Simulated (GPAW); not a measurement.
**Si K ELNES/XANES of SiOs (Pm-3m) from DFT**

How does the Si K edge of SiOs (Pm-3m) move when the bonds are compressed or stretched?

Program: GPAW 26.7.0. Level of theory: X-ray absorption from dipole matrix elements to empty bands, plane-wave PAW LDA, without spin-orbit coupling. Results are calculated unless marked as measured.

### Step 1. Starting point

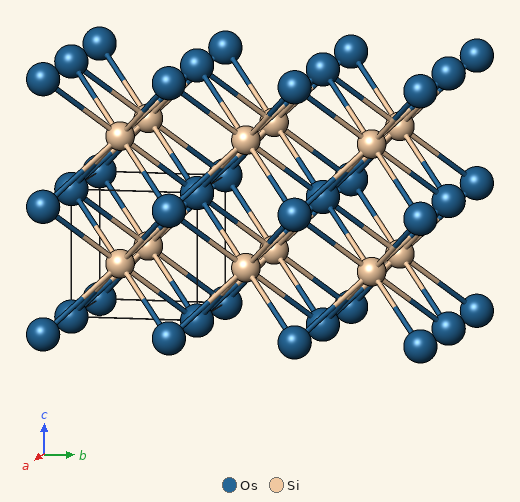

Start, viewed slightly off an axis; osmium blue, silicon light orange. 2×3×2 cells are drawn. Some periodic images of atoms are drawn too.

Coordinates:

```
Os Si
1.0
     2.93779    0.00000    0.00000
     0.00000    2.93779    0.00000
     0.00000    0.00000    2.93779
Os Si
1 1
Cartesian
  0.0000 0.0000 0.0000
  1.4689 1.4689 1.4689
```

### Step 2. The field without a hole

A plain self-consistent run shows whether there is a gap, which decides the set-up of the core-hole run.

Contents of scf.py:

```python
import numpy as np
from ase import Atoms
from ase.parallel import parprint, paropen
from gpaw import GPAW, PW, FermiDirac, Mixer, MixerDif, setup_paths
from gpaw.test import gen
setup_paths.insert(0, '.')
gen('Si', name='nch1s', xcname='LDA', corehole=(1, 0, 0), write_xml=True)
from gpaw.mpi import world
world.barrier()

atoms = Atoms('OsSi',
    cell=[[2.937789, 0, 0],
     [0, 2.937789, 0],
     [0, 0, 2.937789]],
    scaled_positions=[[0, 0, 0],
     [0.5, 0.5, 0.5]],
    pbc=True)
atoms.calc = calc = GPAW(legacy_gpaw=True, mode=PW(430), xc='LDA', setups={1: 'nch1s'},
    kpts={'size': (8, 8, 8), 'gamma': True}, occupations=FermiDirac(0.05),
    charge=0, mixer=Mixer(0.1, 5, 50), maxiter=150,
    convergence={'density': 0.0001}, txt='scf.txt')
energy = atoms.get_potential_energy() + calc.get_reference_energy()
ef = calc.get_fermi_level()
out = dict(energy=energy, fermi=ef, forces=atoms.get_forces().tolist())
parprint(f'all-electron energy {energy:.4f} eV, Fermi level {ef:.4f} eV')
ev = np.array([[calc.get_eigenvalues(k, s) for k in range(len(calc.get_ibz_k_points()))] for s in range(calc.get_number_of_spins())])
out['homo'], out['lumo'], out['counts'] = ev[ev < ef].max(), ev[ev > ef].min(), sorted(set((ev < ef).sum((0, 2)).tolist()))
out['filled'] = (ev[:, 0] < ef).sum(1).tolist()
import json
with paropen('out.json', 'w') as f:
    json.dump(out, f)
```

The run is started by

```sh
OMP_NUM_THREADS=1 mpirun -n 2 gpaw python scf.py
```

Numbers of over 12 decimals in the logs are rounded to 6 here.

Log:

```text
Input parameters:
  convergence: {density: 0.0001}
  kpts: {gamma: True,
         size: (8, 8, 8)}
  maxiter: 150
  mixer: {backend: pulay,
          beta: 0.1,
          method: separate,
          nmaxold: 5,
          weight: 50}
  mode: {ecut: 430.0,
         name: pw}
  occupations: {fixmagmom: False,
                name: fermi-dirac,
                width: 0.05}
  setups: {1: nch1s}

Initialize ...

[... PAW data sets ...]

Reference energy: -476515.864642  # eV

Spin-paired calculation

[... convergence settings ...]
Symmetries present (total): 48
  [... symmetry matrices ...]

512 k-points: 8 x 8 x 8 Monkhorst-Pack grid + [1/16,1/16,1/16]
35 k-points in the irreducible part of the Brillouin zone
       k-points in crystal coordinates                weights
   0:     0.00000000    0.00000000    0.00000000          1/512
   1:     0.12500000    0.00000000    0.00000000          6/512
   2:     0.12500000    0.12500000    0.00000000         12/512
   3:     0.12500000    0.12500000    0.12500000          8/512
   4:     0.25000000    0.00000000    0.00000000          6/512
   5:     0.25000000    0.12500000    0.00000000         24/512
   6:     0.25000000    0.12500000    0.12500000         24/512
   7:     0.25000000    0.25000000    0.00000000         12/512
   8:     0.25000000    0.25000000    0.12500000         24/512
   9:     0.25000000    0.25000000    0.25000000          8/512
          ...
  34:     0.50000000    0.50000000    0.50000000          1/512

Wave functions: Plane wave expansion
  Cutoff energy: 430.000 eV
  Number of coefficients (min, max): 480, 536
  Pulay-stress correction: 0.000000 eV/Ang^3 (de/decut=0.000000)
  Using FFTW library
  Wavefunction extrapolation:
    Improved wavefunction reuse through dual PAW basis

Occupation numbers: Fermi-Dirac:
  width: 0.0500  # eV

Eigensolver
   Davidson(niter=2)

Densities:
  Coarse grid: 15*15*15 grid
  Fine grid: 30*30*30 grid
  Total Charge: 0.000000

Density mixing:
  Method: separate
  Backend: pulay
  Linear mixing parameter: 0.1
  old densities: 5
  Width of damping distribution: 1.1
  Damping of long wavelength oscillations: 50

[... Hamiltonian set-up ...]
Number of atoms: 2
Number of atomic orbitals: 16
Number of bands in calculation: 15
Number of valence electrons: 18
Bands to converge: occupied

... initialized

Initializing position-dependent things.

Density initialized from atomic densities
Creating initial wave functions:
  15 bands from LCAO basis set

Positions:
   0 Os     0.000000    0.000000    0.000000    ( 0.0000,  0.0000,  0.0000)
   1 Si     1.468894    1.468894    1.468894    ( 0.0000,  0.0000,  0.0000)

Unit cell:
           periodic     x           y           z      points  spacing
  1. axis:    yes    2.937789    0.000000    0.000000    15     0.1959
  2. axis:    yes    0.000000    2.937789    0.000000    15     0.1959
  3. axis:    yes    0.000000    0.000000    2.937789    15     0.1959

  Lengths:   2.937789   2.937789   2.937789
  Angles:   90.000000  90.000000  90.000000

Effective grid spacing dv^(1/3) = 0.1959

iter:   1   -19.375518
iter:   2   -19.425932   -0.93  -1.29
iter:   3   -19.373748   -2.10  -1.33
iter:   4   -19.426468   -2.48  -1.76
iter:   5   -19.507175   -1.57  -1.95
iter:   6   -19.484011   -1.43  -1.62
iter:   7   -19.386805   -2.35  -1.73
iter:   8   -19.382272   -2.99  -2.30
iter:   9   -19.382286c  -4.50  -3.15
iter:  10   -19.382289c  -5.21  -3.23
iter:  11   -19.382154c  -5.37  -3.09
iter:  12   -19.382142c  -5.63  -3.47
iter:  13   -19.382142c  -7.04  -4.05c
iter:  14   -19.382141c  -7.40c -4.10c

Converged after 14 iterations.

Dipole moment: (-0.000000, -0.000000, -0.000000) |e|*Ang

Energy contributions relative to reference atoms: (reference = -476515.864642)

Kinetic:        +13.536130
Potential:      -10.361038
External:        +0.000000
XC:             -22.247256
Entropy (-ST):   -0.002780
Local:           -0.308588
SIC:             +0.000000
--------------------------
Free energy:    -19.383531
Extrapolated:   -19.382141

Showing only first 2 kpts
 Kpt  Band  Eigenvalues  Occupancy
  0     7     13.54071    1.99999
  0     8     13.54071    1.99999
  0     9     16.27242    0.00000
  0    10     16.27242    0.00000

  1     7     12.76175    2.00000
  1     8     13.60330    1.99998
  1     9     15.32078    0.00000
  1    10     17.25938    0.00000

Fermi level: 14.17958

No gap
No difference between direct/indirect transitions

Forces in eV/Ang:
  0 Os    0.00000    0.00000    0.00000
  1 Si   -0.00000   -0.00000    0.00000
Scalar-relativistic atomic LDA calculation for Si (Silicon, Z=14)
Core hole in 1s state (1s occupation: 2.0)
450 radial gridpoints.
|------------------------------------------------|
|------------------------------------------------|
[... the atom generator's iteration count ...]

Energy contributions:
-------------------------
Kinetic:     +289.200818
XC:           -19.595459
Potential:   -558.407745
-------------------------
Total:       -288.802385

state      eigenvalue         ekin         rmax
-----------------------------------------------
1s^2.0 :   -65.348349    92.179850        0.073
2s^2.0 :    -5.098251    13.047377        0.456
2p^6.0 :    -3.513548    12.237934        0.387
3s^2.0 :    -0.399754     1.628943        1.773
3p^2.0 :    -0.152955     1.030438        2.146
-----------------------------------------------
(units: Bohr and Hartree)

Generating PAW setup
Kinetic energy of the core from tauc = 284.492433
Cutoffs:
rc(s)=2.000
rc(p)=2.000
rc(d)=2.000
rc(vbar)=1.800
rc(comp)=2.000
rc(nct)=2.000

Kinetic energy of the core states: 283.882055
Charge: 0.0
Core electrons: 10.0
Valence electrons: 4.0
Pseudo-core charge: 0.185992
Shape function alpha=2.500
Pseudo-electron charge 4.425116
state    eigenvalue         norm
--------------------------------
3s(2) :    -0.399754     1.114161
*s    :     0.600246
3p(2) :    -0.152955     1.005401
*p    :     0.847045
*d    :     0.000000
--------------------------------

Diagonalizing with gridspacing h=0.050

state   all-electron     PAW
-------------------------------
3s:      -0.399754    -0.399911
3p:      -0.152955    -0.153089
*d:                    0.032715
*f:                    0.069217
-------------------------------
all-electron energy -476535.2468 eV, Fermi level 14.1796 eV
```

Elapsed: 4 s, on 2 MPI ranks of Arm Neoverse V2, shared host; peak memory 0.16 GiB; 7.9 s of CPU time.

The mesh shows no gap, so the system is treated as a metal and the core electron is put at the Fermi level (neutral cell).

### Step 3. Reference energy of the supercell

The photon energy needs a difference of total energies, so the cell and mesh of the coming hole run are first run without a hole.

scf.py, as its differences from that of step 2:

```diff
@@ -10,11 +10,25 @@
 
-atoms = Atoms('OsSi',
-    cell=[[2.937789, 0, 0],
-     [0, 2.937789, 0],
-     [0, 0, 2.937789]],
+atoms = Atoms('Os8Si8',
+    cell=[[5.875578, 0, 0],
+     [0, 5.875578, 0],
+     [0, 0, 5.875578]],
     scaled_positions=[[0, 0, 0],
-     [0.5, 0.5, 0.5]],
+     [0, 0, 0.5],
+     [0, 0.5, 0],
+     [0.5, 0, 0],
+     [0, 0.5, 0.5],
+     [0.5, 0, 0.5],
+     [0.5, 0.5, 0],
+     [0.5, 0.5, 0.5],
+     [0.25, 0.25, 0.25],
+     [0.25, 0.25, 0.75],
+     [0.25, 0.75, 0.25],
+     [0.75, 0.25, 0.25],
+     [0.25, 0.75, 0.75],
+     [0.75, 0.25, 0.75],
+     [0.75, 0.75, 0.25],
+     [0.75, 0.75, 0.75]],
     pbc=True)
-atoms.calc = calc = GPAW(legacy_gpaw=True, mode=PW(430), xc='LDA', setups={1: 'nch1s'},
-    kpts={'size': (8, 8, 8), 'gamma': True}, occupations=FermiDirac(0.05),
+atoms.calc = calc = GPAW(legacy_gpaw=True, mode=PW(430), xc='LDA', setups={8: 'nch1s'},
+    kpts={'size': (4, 4, 4), 'gamma': True}, occupations=FermiDirac(0.1),
     charge=0, mixer=Mixer(0.1, 5, 50), maxiter=150,
```

Log:

```text
Input parameters:
  convergence: {density: 0.0001}
  kpts: {gamma: True,
         size: (4, 4, 4)}
  maxiter: 150
  mixer: {backend: pulay,
          beta: 0.1,
          method: separate,
          nmaxold: 5,
          weight: 50}
  mode: {ecut: 430.0,
         name: pw}
  occupations: {fixmagmom: False,
                name: fermi-dirac,
                width: 0.1}
  setups: {8: nch1s}

Initialize ...

[...]
3s(2) :    -0.399754     1.114161
*s    :     0.600246
3p(2) :    -0.152955     1.005401
*p    :     0.847045
*d    :     0.000000
--------------------------------

Diagonalizing with gridspacing h=0.050

state   all-electron     PAW
-------------------------------
3s:      -0.399754    -0.399911
3p:      -0.152955    -0.153089
*d:                    0.032715
*f:                    0.069217
-------------------------------
all-electron energy -3812281.9739 eV, Fermi level 14.1463 eV
[key lines of the parts left out:]
Converged after 30 iterations.
Dipole moment: (-0.000035, -0.000035, -0.000035) |e|*Ang
Free energy:   -155.100121
Fermi level: 14.14630
```

Run time: 2.2 min. Hardware: 2 MPI ranks; peak memory 0.33 GiB.

Reference energy: -3812281.974 eV with the cores included.

[end of part 1 of 3]

[Banner, clock and machine lines of the logs are left out without a mark of their own.]

[Logs are printed without paths, hosts, clocks, repeated set-up lines and the standing remarks that a program may print on its own settings, such as how far it seeks lower states.]

[Hosts, paths, dates, database ids (printed as entryN), source tags and the programs' standing remarks are cut or masked in the printed files.]

[Lists of maxima count a maximum above −3 eV only where it reaches 4 % of the highest in the window and stands out from its surroundings by 2 % of it (1.5 % where it reaches 55 %); shoulders and weaker maxima are passed over, and of the rest the first, up to two pre-edge ones and the few strongest are named.]
